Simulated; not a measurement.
**HfBiH2: a trial structure relaxed**

Where does this trial cell of HfBiH2 go when cell and atoms are let free?

Computed with an electronic-structure code (DFT PBE, scalar-relativistic, plane waves, PAW, unless a step's input says otherwise).

## (1) The system as given

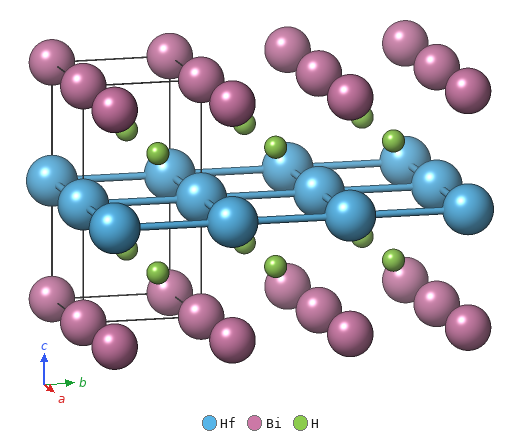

The starting structure, seen slightly off an axis (hafnium blue, bismuth pink, hydrogen green). 2×3×1 cells are drawn. Atoms on the faces are drawn again on the opposite ones.

As a file:

```cif
data_structure
_symmetry_space_group_name_H-M 'P4/mmm'
_symmetry_Int_Tables_number 123
_cell_length_a 3.1686
_cell_length_b 3.1686
_cell_length_c 6.2825
_cell_angle_alpha 90.000
_cell_angle_beta 90.000
_cell_angle_gamma 90.000
_cell_volume 63.08
loop_
_atom_site_label
_atom_site_type_symbol
_atom_site_symmetry_multiplicity
_atom_site_Wyckoff_symbol
_atom_site_fract_x
_atom_site_fract_y
_atom_site_fract_z
_atom_site_occupancy
Hf1 Hf 1 b 0.00000 0.00000 0.50000 1
Bi1 Bi 1 a 0.00000 0.00000 0.00000 1
H1 H 2 h 0.50000 0.50000 0.24805 1
```

Recipe of the guess: species swapped into a database cell of MnGaIr2 (P4/mmm, No. 123), with Hf on the Mn sites, Bi on the Ga sites and H on the Ir sites. Lengths come from tabulated atomic sizes and are only a guess.

## (2) The guess as it stands, on a coarse mesh

File input.yaml:

```yaml
crystal:
  lattice:
    - [3.16862608, 0.0, 0.0]
    - [0.0, 3.16862608, 0.0]
    - [0.0, 0.0, 6.28253187]
  atoms:
    - { symbol: Hf, position: [0.0, 0.0, 0.5] }
    - { symbol: Bi, position: [0.0, 0.0, 0.0] }
    - { symbol: H, position: [0.5, 0.5, 0.248055] }
    - { symbol: H, position: [0.5, 0.5, 0.751945] }
basis:
  ecutwfc: 420
kpoints:
  mp_grid: { grid: [6, 6, 4] }
hamiltonian:
  xc: pbe
scf:
  occupations: { method: gaussian, width: 0.1 }
  lower_state_search: "off"
output:
  forces: true
  stress: true
  eigenvalues: true
```

Run with:

```sh
dft run input.yaml --threads 1 --pin off --max-ram 2560MiB --backend cpu --events-out ev --progress --plain --runs-dir out
```

The program printed, shortened:

```text
[...]
SCF converged after 6 iterations
Free energy (F): -28147.342978 eV
[...]
E sigma→0 (E₀):  -28147.342441 eV
Entropy (-TS):   -0.001075 eV (-0.269 meV/atom)
Fermi energy:    13.076843 eV
[...]
--- Forces (eV/Å), atoms counted from 1 ---
  atom   1  Hf    -0.00000000    -0.00000000     0.00000000
  atom   2  Bi    -0.00000000     0.00000000     0.00000000
  atom   3  H      0.00000000     0.00000000     1.73878560
  atom   4  H      0.00000000     0.00000000    -1.73878560
[...]
--- Stress (GPa, compression-positive) ---
       -6.179477       0.000000       0.000000
        0.000000      -6.179477       0.000000
        0.000000       0.000000      -3.943147
  P = ⅓ Tr σ = -5.4340 GPa (-54.340 kbar)
--- Band table (eV; the first three rows and the last of 30) ---
  k-point 0: bands = ["-49.7105", "-18.4656", "-18.0435", "-18.0435", "-10.0733", "-9.8218", "-9.6587", "-9.6333", "-9.6333", "-0.1821", "0.2850", "0.2991", "0.2998", "0.2998", "0.3086", "0.3800", "0.3800", "6.9746", "7.3789", "12.0303", "13.4394", "15.7470", "15.8935", "15.8935", [...]
[...]
```

It took 2.9 s on 1 thread of Arm Neoverse V1, shared host; peak memory 0.35 GiB.

From the probe: pressure -5.4 GPa, largest force 1.74 eV/Å, gap on this mesh none (metal). A cheap, loose relaxation comes first.

## (3) Coarse relaxation

Edit input.yaml of step 2 so:

```diff
@@ -23 +23,6 @@
   eigenvalues: true
+relax:
+  adjacent_minimum: "off"
+  f_tol: 0.04
+  max_steps: 70
+  cell: { stress_tol: 0.4 }
```

Run with:

```sh
dft run input.yaml --threads 1 --pin off --max-ram 2560MiB --backend cpu --events-out ev --progress --plain --runs-dir out
```

The program printed:

```text
Warning: RAYON_NUM_THREADS=1 ignored (pool sized by the plan → 1); use --threads N
Engine: dft, aarch64-unknown-linux-gnu
Pseudopotentials: kind: paw
Pseudopotential: Hf, paw, valence charge 26, recommended cutoff 420 eV (normal), Hf.paw
Pseudopotential: Bi, paw, valence charge 15, recommended cutoff 420 eV (normal), Bi.paw
Pseudopotential: H, paw, valence charge 1, recommended cutoff 420 eV (normal), H.paw
Functional definition: PBE
  parameter kappa = 0.804
  parameter beta = 0.06672455060314922
  exchange = pbe_x(kappa = kappa, mu = beta*pi^2/3)
  correlation = pbe_c(beta = beta)
Crystal: 4 atoms, lattice volume = 63.078 Å³
Basis set: ecut = 420 eV, 1229 PW (Γ), exchange–correlation on 48×48×90 points (8 copies of the dense FFT grid, shifted against one another)
Bands: 26, of which v1, the nominal top of the filled ones, is band 22 counted from 1 (21 counted from 0)
Symmetry: 16 space group operations
Space group: P4/mmm (ITA 123), of the structure as read, at distance tolerance 4.0e-5 Å
k-points: 30 of 144
Non-local potential: Hf, projectors of the file, l = 0: 3, l = 1: 2, l = 2: 2, l = 3: 3
Non-local potential: Bi, projectors of the file, l = 0: 2, l = 1: 2, l = 2: 2, l = 3: 2
Non-local potential: H, projectors of the file, l = 0: 2, l = 1: 1
PAW form: soft (Blöchl's): semilocal exchange-correlation on the pseudo side does not see the compensation charge
PAW one-centre angular grid: Hf, 590 points (default); XC on 64 Gauss nodes
PAW one-centre angular grid: Bi, 590 points (default); XC on 64 Gauss nodes
PAW one-centre angular grid: H, 110 points (default); XC on 64 Gauss nodes
Initial density: superposition of atomic densities (neutral atoms: chi_scale 0, normalization atom), corrected by the library's trained network
Initial wavefunctions: pseudopotential atomic-orbital guess
Functional: x = pbe(κ = 0.804, μ = 0.2195149727645171), c = pbe(β = 0.06672455060314922)
SCF iter   1: F=—  HF=-28147.345712 eV  |F-HF|=—  |Δ(HF+E_count)|=         —  Δρ=5.59e-3  dr2=2.04e-2  ethr=1.77e-3  ⟨swp⟩=4.5  Hψ=2746  notcnv=0
preconditioner: auto → none  [insulator: Δε(μ)=0.259 eV  Ē_g=15.040 eV  σ=0.100 eV  W_gap=0.93  n_scr=16 (ndim 8)  ℏωp=27.7 eV  f_vac=0.000  D(μ)=0.21/eV (n_scr^D=0)  ε∞_Penn≈4.4]
SCF iter   2: F=—  HF=-28147.343015 eV  |F-HF|=—  |Δ(HF+E_count)|=   2.70e-3  Δρ=2.40e-3  dr2=2.64e-3  ethr=4.74e-5  ⟨swp⟩=1.9  Hψ=1109  notcnv=0
SCF iter   3: F=—  HF=-28147.342963 eV  |F-HF|=—  |Δ(HF+E_count)|=   5.17e-5  Δρ=3.78e-4  dr2=6.99e-5  ethr=6.14e-6  ⟨swp⟩=2.0  Hψ=920  notcnv=0
SCF iter   4: F=—  HF=-28147.342981 eV  |F-HF|=—  |Δ(HF+E_count)|=   1.79e-5  Δρ=1.37e-4  dr2=1.01e-5  ethr=1.62e-7  ⟨swp⟩=2.0  Hψ=1419  notcnv=0
SCF iter   5: F=—  HF=-28147.342978 eV  |F-HF|=—  |Δ(HF+E_count)|=   2.77e-6  Δρ=2.63e-5  dr2=2.56e-7  ethr=2.35e-8  ⟨swp⟩=2.0  Hψ=1415  notcnv=0
SCF iter   6: F=-28147.342978 eV  HF=-28147.342978 eV  |F-HF|=5.87e-9  |Δ(HF+E_count)|=   1.73e-7  Δρ=7.02e-6  dr2=1.52e-8  ethr=2.33e-10  ⟨swp⟩=6.7  Hψ=3463  notcnv=0
SCF 1 converged in 6 iterations: F = -28147.342978 eV  dr2 = 1.52e-8
relax step   1: F+E_penalty+E_count = -28147.34297823 eV  Δ(F+E_penalty+E_count) = +0.000e0 eV  max|allowed force component| = 1.739e0 eV/Å  Δτ_max = 0.0000 Å  P = -5.434 GPa  Ω = 63.078 Å³  (6 SCF iters, dr2 threshold 1.00e-7 eV, accepted)
Crystal: 4 atoms, lattice volume = 60.519 Å³
Basis set: ecut = 420 eV, 1205 PW (Γ), exchange–correlation on 48×48×90 points (8 copies of the dense FFT grid, shifted against one another)
Initial density: handed on by an earlier stage of this run
Initial wavefunctions: those handed on with the density
iter 1 solved again at ethr=2.05e-4 eV; its pass at ethr=3.10e-3 eV (dr2=8.83e-2 eV) is discarded
SCF iter   1: F=—  HF=-28148.131051 eV  |F-HF|=—  |Δ(HF+E_count)|=         —  Δρ=6.75e-3  dr2=8.82e-2  ethr=2.05e-4  ⟨swp⟩=1.0  Hψ=3886  notcnv=0
preconditioner: auto → none  [insulator: Δε(μ)=0.302 eV  Ē_g=15.195 eV  σ=0.100 eV  W_gap=0.80  n_scr=16 (ndim 8)  ℏωp=28.2 eV  f_vac=0.000  D(μ)=1.16/eV (n_scr^D=2)  ε∞_Penn≈4.5]
SCF iter   2: F=—  HF=-28148.114748 eV  |F-HF|=—  |Δ(HF+E_count)|=   1.63e-2  Δρ=2.75e-3  dr2=4.96e-3  ethr=2.05e-4  ⟨swp⟩=2.0  Hψ=1051  notcnv=0  defer=1
SCF iter   3: F=—  HF=-28148.114255 eV  |F-HF|=—  |Δ(HF+E_count)|=   4.93e-4  Δρ=1.41e-3  dr2=7.64e-4  ethr=1.15e-5  ⟨swp⟩=1.4  Hψ=912  notcnv=0  defer=1
SCF iter   4: F=—  HF=-28148.114271 eV  |F-HF|=—  |Δ(HF+E_count)|=   1.63e-5  Δρ=2.38e-4  dr2=2.58e-5  ethr=1.78e-6  ⟨swp⟩=2.1  Hψ=1419  notcnv=0  defer=1
SCF iter   5: F=—  HF=-28148.114270 eV  |F-HF|=—  |Δ(HF+E_count)|=   1.13e-6  Δρ=5.31e-5  dr2=7.99e-7  ethr=6.00e-8  ⟨swp⟩=2.0  Hψ=1422  notcnv=0  defer=1
SCF iter   6: F=-28148.114270 eV  HF=-28148.114270 eV  |F-HF|=1.07e-8  |Δ(HF+E_count)|=   1.61e-7  Δρ=1.35e-5  dr2=5.59e-8  ethr=9.30e-10  ⟨swp⟩=5.9  Hψ=3393  notcnv=0
SCF 2 converged in 6 iterations: F = -28148.114270 eV  dr2 = 5.59e-8
relax step   2: F+E_penalty+E_count = -28148.11427044 eV  Δ(F+E_penalty+E_count) = -7.713e-1 eV  max|allowed force component| = 1.719e0 eV/Å  Δτ_max = 0.1950 Å  P = -3.902 GPa  Ω = 60.519 Å³  energy of the carried Pulay correction = +1.333e-3 eV  (6 SCF iters, dr2 threshold 4.00e-7 eV, accepted)
Crystal: 4 atoms, lattice volume = 58.954 Å³
Basis set: ecut = 420 eV, 1181 PW (Γ), exchange–correlation on 48×48×90 points (8 copies of the dense FFT grid, shifted against one another)
iter 1 solved again at ethr=8.08e-5 eV; its pass at ethr=3.10e-3 eV (dr2=3.48e-2 eV) is discarded
SCF iter   1: F=—  HF=-28148.751230 eV  |F-HF|=—  |Δ(HF+E_count)|=         —  Δρ=6.06e-3  dr2=3.48e-2  ethr=8.08e-5  ⟨swp⟩=1.0  Hψ=4288  notcnv=0
preconditioner: auto → none  [insulator: Δε(μ)=0.248 eV  Ē_g=15.368 eV  σ=0.100 eV  W_gap=0.80  n_scr=16 (ndim 8)  ℏωp=28.6 eV  f_vac=0.000  D(μ)=1.19/eV (n_scr^D=2)  ε∞_Penn≈4.5]
SCF iter   2: F=—  HF=-28148.743927 eV  |F-HF|=—  |Δ(HF+E_count)|=   7.30e-3  Δρ=2.56e-3  dr2=2.71e-3  ethr=8.08e-5  ⟨swp⟩=2.0  Hψ=920  notcnv=0
SCF iter   3: F=—  HF=-28148.743725 eV  |F-HF|=—  |Δ(HF+E_count)|=   2.02e-4  Δρ=1.13e-3  dr2=4.06e-4  ethr=6.30e-6  ⟨swp⟩=1.9  Hψ=966  notcnv=0
SCF iter   4: F=—  HF=-28148.743763 eV  |F-HF|=—  |Δ(HF+E_count)|=   3.82e-5  Δρ=2.30e-4  dr2=2.05e-5  ethr=9.43e-7  ⟨swp⟩=2.0  Hψ=1412  notcnv=0
SCF iter   5: F=—  HF=-28148.743694 eV  |F-HF|=—  |Δ(HF+E_count)|=   6.96e-5  Δρ=6.33e-5  dr2=1.29e-6  ethr=4.76e-8  ⟨swp⟩=2.1  Hψ=1429  notcnv=0
SCF iter   6: F=-28148.743694 eV  HF=-28148.743694 eV  |F-HF|=4.41e-9  |Δ(HF+E_count)|=   1.39e-7  Δρ=1.15e-5  dr2=4.45e-8  ethr=9.30e-10  ⟨swp⟩=6.1  Hψ=3504  notcnv=0
SCF 3 converged in 6 iterations: F = -28148.743694 eV  dr2 = 4.45e-8
relax step   3: F+E_penalty+E_count = -28148.74369364 eV  Δ(F+E_penalty+E_count) = -6.294e-1 eV  max|allowed force component| = 1.236e0 eV/Å  Δτ_max = 0.1935 Å  P = -2.137 GPa  Ω = 58.954 Å³  energy of the carried Pulay correction = +2.176e-3 eV  (6 SCF iters, dr2 threshold 4.00e-7 eV, accepted)
[... 13 lines left out ...]
relax step   4: F+E_penalty+E_count = -28149.10710998 eV  Δ(F+E_penalty+E_count) = -3.634e-1 eV  max|allowed force component| = 4.979e-1 eV/Å  Δτ_max = 0.1916 Å  P = +0.091 GPa  Ω = 57.992 Å³  energy of the carried Pulay correction = +2.705e-3 eV  (7 SCF iters, dr2 threshold 4.00e-7 eV, accepted)
[... 11 lines left out ...]
relax step   5: F+E_penalty+E_count = -28149.16971098 eV  Δ(F+E_penalty+E_count) = -6.260e-2 eV  max|allowed force component| = 1.426e-1 eV/Å  Δτ_max = 0.1407 Å  P = +0.597 GPa  Ω = 58.516 Å³  energy of the carried Pulay correction = +2.416e-3 eV  (7 SCF iters, dr2 threshold 4.00e-7 eV, accepted)
[... 12 lines left out ...]
relax step   6: F+E_penalty+E_count = -28149.17464686 eV  Δ(F+E_penalty+E_count) = -4.936e-3 eV  max|allowed force component| = 2.178e-4 eV/Å  Δτ_max = 0.0272 Å  P = +0.467 GPa  Ω = 58.556 Å³  energy of the carried Pulay correction = +2.394e-3 eV  (6 SCF iters, dr2 threshold 4.00e-7 eV, accepted)
[... 13 lines left out ...]
relax step   7: F+E_penalty+E_count = -28149.17463546 eV  Δ(F+E_penalty+E_count) = +1.140e-5 eV  max|allowed force component| = 1.187e-2 eV/Å  Δτ_max = 0.0005 Å  P = -0.231 GPa  Ω = 58.995 Å³  energy of the carried Pulay correction = +2.154e-3 eV  (6 SCF iters, dr2 threshold 4.00e-7 eV, accepted)
[... 12 lines left out ...]
relax step   8: F+E_penalty+E_count = -28149.17496901 eV  Δ(F+E_penalty+E_count) = -3.336e-4 eV  max|allowed force component| = 3.667e-3 eV/Å  Δτ_max = 0.0019 Å  P = -0.002 GPa  Ω = 58.908 Å³  energy of the carried Pulay correction = +2.201e-3 eV  (6 SCF iters, dr2 threshold 4.00e-7 eV, accepted)
Initial wavefunctions: pseudopotential atomic-orbital guess (no wavefunctions were taken with the density)
iter 1 solved again at ethr=1.31e-8 eV; its pass at ethr=3.10e-3 eV (dr2=5.63e-6 eV) is discarded
SCF iter   1: F=—  HF=-28149.173324 eV  |F-HF|=—  |Δ(HF+E_count)|=         —  Δρ=1.61e-4  dr2=1.54e-6  ethr=1.31e-8  ⟨swp⟩=4.2  Hψ=5574  notcnv=0
preconditioner: auto → none  [insulator: Δε(μ)=0.127 eV  Ē_g=15.503 eV  σ=0.100 eV  W_gap=0.62  n_scr=16 (ndim 8)  ℏωp=28.6 eV  f_vac=0.000  D(μ)=1.88/eV (n_scr^D=16)  ε∞_Penn≈4.4]
SCF iter   2: F=—  HF=-28149.173324 eV  |F-HF|=—  |Δ(HF+E_count)|=   4.23e-8  Δρ=8.37e-5  dr2=5.96e-7  ethr=3.59e-9  ⟨swp⟩=2.4  Hψ=1449  notcnv=0
SCF iter   3: F=—  HF=-28149.173329 eV  |F-HF|=—  |Δ(HF+E_count)|=   4.82e-6  Δρ=4.19e-5  dr2=9.32e-8  ethr=1.39e-9  ⟨swp⟩=2.0  Hψ=1421  notcnv=0
iter 4 did not close the SCF: its close was put off for the readings that it lacked (scf_convergence_deferred on its scf_iter line)
SCF iter   4: F=-28149.173331 eV  HF=-28149.173331 eV  |F-HF|=2.32e-8  |Δ(HF+E_count)|=   1.82e-6  Δρ=4.95e-6  dr2=1.71e-9  ethr=2.17e-10  ⟨swp⟩=2.0  Hψ=1155  notcnv=0
iter 5 did not close the SCF: its close was put off for the readings that it lacked (scf_convergence_deferred on its scf_iter line)
SCF iter   5: F=-28149.173331 eV  HF=-28149.173331 eV  |F-HF|=1.49e-10  |Δ(HF+E_count)|=   2.38e-8  Δρ=7.35e-7  dr2=1.07e-10  ethr=3.97e-12  ⟨swp⟩=2.0  Hψ=1418  notcnv=0
SCF iter   6: F=-28149.173331 eV  HF=-28149.173331 eV  |F-HF|=3.64e-12  |Δ(HF+E_count)|=  1.82e-10  Δρ=1.28e-7  dr2=5.05e-12  ethr=1.00e-12  ⟨swp⟩=2.2  Hψ=2744  notcnv=0
SCF 9 converged in 6 iterations: F = -28149.173331 eV  dr2 = 5.05e-12
relax step   9: F+E_penalty+E_count = -28149.17333064 eV  Δ(F+E_penalty+E_count) = +1.638e-3 eV  max|allowed force component| = 3.600e-3 eV/Å  Δτ_max = 0.0000 Å  P = -0.021 GPa  Ω = 58.908 Å³  stress off target by 3.43e-2 GPa  SCF on the basis re-selected at this cell (its energy is not comparable with the rows above)  (6 SCF iters)
basis re-selected at this cell: Δ(F+E_penalty+E_count) = +1.638e-3 eV, ΔP = -0.019 GPa vs the last step (what re-selecting the basis moved, of the pressure what is left beyond the Pulay correction that the steps carried, after the strain that the cell walked since its last selection, with what the two solves' SCF thresholds leave and, on support functions, any second-order correction that the steps lacked; it is no measure of the basis error at this ecutwfc). This SCF's stress stands 3.43e-2 GPa from its target on what of the cell is left free (relax.cell.stress_tol is 4.00e-1 GPa) and its largest allowed force component is 3.60e-3 eV/Å (relax.f_tol is 4.00e-2 eV/Å): within both
SCF converged after 6 iterations
Free energy (F): -28149.173331 eV
Harris-Foulkes:  -28149.173331 eV  (|F-HF|=3.64e-12)
Internal energy: -28149.163935 eV  (E = F + TS)
E sigma→0 (E₀):  -28149.168633 eV
Entropy (-TS):   -0.009395 eV (-2.349 meV/atom)
Fermi energy:    13.781321 eV
--- Per-component energies (eV) ---
  E_band       = -157.226680
  E_kinetic    = 752.199957
  E_local      = -7941.162534  (includes V_loc(G=0)·N_el)
  E_nonlocal   = -682.920327
  E_hartree    = 3504.783191
  E_xc         = -468.894318
  E_vxc        = -433.439678  (∫ρ·V_xc dr)
  E_paw        = -17590.513459  (= ΣΔE_a)
  E_vpaw       = 1138.531987  (= ΣTr[D̂ρ^β])
  E_aug_tail   = -0.002535  (compensation charges beyond the density's cutoff)
  E_ewald      = -5722.653910
  E_smearing   = -0.009395  (= −TS)
  E_closure    = -0.000000  (closes the sum)
  Σ components = -28149.173331   (vs F -28149.173331, Δ=0.00e0)
--- Forces (eV/Å), atoms counted from 1 ---
  atom   1  Hf     0.00000000    -0.00000000     0.00000000
  atom   2  Bi     0.00000000    -0.00000000     0.00000000
  atom   3  H     -0.00000000     0.00000000     0.00360047
  atom   4  H     -0.00000000     0.00000000    -0.00360047
  max |Σ_I F_I| component: 4.34e-19 eV/Å
--- Stress (GPa, compression-positive) ---
       -0.014659       0.000000       0.000000
        0.000000      -0.014659       0.000000
        0.000000       0.000000      -0.034333
  P = ⅓ Tr σ = -0.0212 GPa (-0.212 kbar)
--- Band table (eV; the first three rows and the last of 30) ---
  k-point 0: bands = ["-48.3310", "-17.1334", "-16.6152", "-16.6152", "-9.0909", "-8.7456", "-8.4682", "-8.4682", "-8.4680", "0.7163", "1.6551", "1.6913", "1.6913", "1.7048", "1.7071", "1.7887", "1.7887", "5.7785", "8.6324", "12.7338", "14.5018", "15.2327", "17.3856", "17.3856", "19.1261", "19.1261"]
  k-point 1: bands = ["-48.3310", "-17.1345", "-16.6152", "-16.6152", "-9.0909", "-8.7424", "-8.4681", "-8.4681", "-8.4680", "0.7844", "1.6568", "1.6913", "1.6913", "1.7048", "1.7071", "1.7888", "1.7888", "5.3881", "9.3519", "12.7331", "12.7857", "17.0317", "17.1940", "17.1940", "19.3401", "19.4989"]
  k-point 2: bands = ["-48.3310", "-17.1357", "-16.6153", "-16.6153", "-9.0909", "-8.7391", "-8.4680", "-8.4680", "-8.4680", "0.8572", "1.6590", "1.6914", "1.6914", "1.7048", "1.7071", "1.7888", "1.7888", "5.0659", "10.4942", "11.3417", "12.7324", "17.0449", "17.0449", "18.2359", "19.3398", "19.8559"]
  k-point 29: bands = ["-48.2587", "-17.1775", "-17.1775", "-16.9906", "-8.8525", "-8.6384", "-8.6384", "-8.4168", "-8.2583", "1.6664", "1.6748", "1.6748", "1.6950", "1.7603", "1.7731", "1.7731", "6.4952", "7.3072", "11.0410", "11.0410", "12.9034", "13.3185", "14.5919", "14.5919", "17.4707", "17.4707"]
--- Relaxed structure (8 steps of the walk, 8 accepted, 1 SCFs on fresh bases) ---
  F+E_penalty+E_count = -28149.17333064 eV   max|allowed force component| = 3.600e-3 eV/Å   (the final SCF, on the basis selected at the relaxed cell)
  cell:  # Å, volume = 58.9076 Å³
    - [3.0273621832180537, -3.4493328232669284e-34, 0.0]
    - [-3.4493328232669284e-34, 3.0273621832180537, 0.0]
    - [0.0, 0.0, 6.427501912890847]
  atoms:
    - { symbol: Hf, position: [5.906545245192532e-35, -5.460813743003741e-36, 0.5] }
    - { symbol: Bi, position: [9.800342870638678e-35, 4.8672470318076825e-36, 0.0] }
    - { symbol: H, position: [0.5, 0.5, 0.35867136214302237] }
    - { symbol: H, position: [0.5, 0.5, 0.6413286378569776] }
```

It took 31 s on 1 thread of Arm Neoverse V1, shared host; peak memory 0.37 GiB.

Step by step:

```
step  E - E(step 1) (eV/cell)  largest force component (eV/Å)  pressure (GPa)  volume (Å³)
   1                   0.0000                          1.7388           -5.43        63.08
   2                  -0.7713                          1.7185           -3.90        60.52
   3                  -1.4007                          1.2357           -2.14        58.95
   4                  -1.7641                          0.4979            0.09        57.99
   5                  -1.8267                          0.1426            0.60        58.52
   6                  -1.8317                          0.0002            0.47        58.56
   7                  -1.8317                          0.0119           -0.23        58.99
   8                  -1.8320                          0.0037            0.00        58.91
   9                  -1.8304                          0.0036           -0.02        58.91
```

Step 1 is the start. Step 9 repeats the geometry before it on a plane-wave basis chosen anew for that cell, so its energy need not be comparable with the rows above.

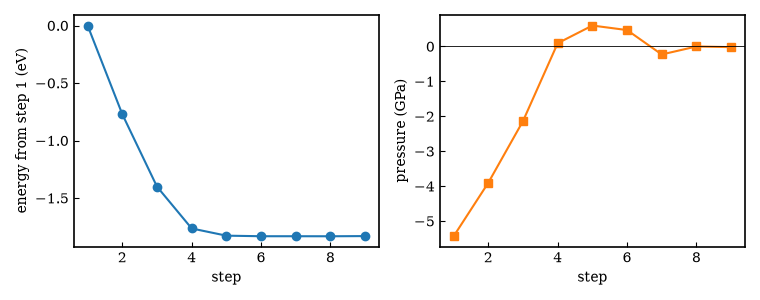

Energy and pressure along the relaxation.

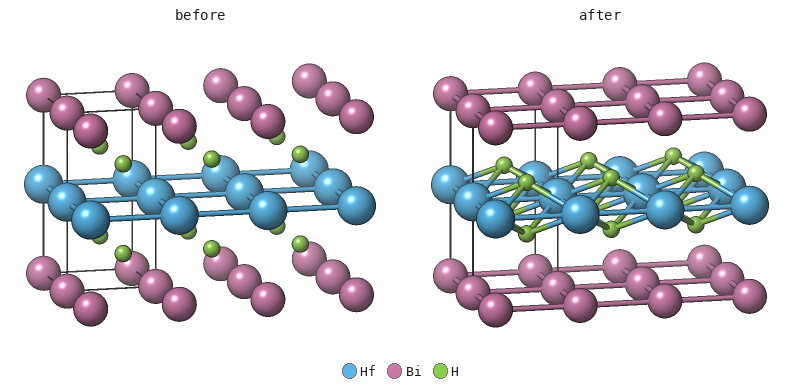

The structure before (left) and after (right) the relaxation, drawn at the same scale.

|  | before | after | change |
| --- | --- | --- | --- |
| a (Å) | 3.169 | 3.027 | -4.5 % |
| b (Å) | 3.169 | 3.027 | -4.5 % |
| c (Å) | 6.283 | 6.428 | +2.3 % |
| volume (Å³/atom) | 15.77 | 14.73 | -6.6 % |
| shortest distance (Å) | 2.729 | 1.817 | -33.4 % |
| space group (0.01 Å) | P4/mmm | P4/mmm | same |

Forces and stress were held to the start's 16 operations: a distortion of lower symmetry was not tested.

(Part 1 of 2 ends here.)
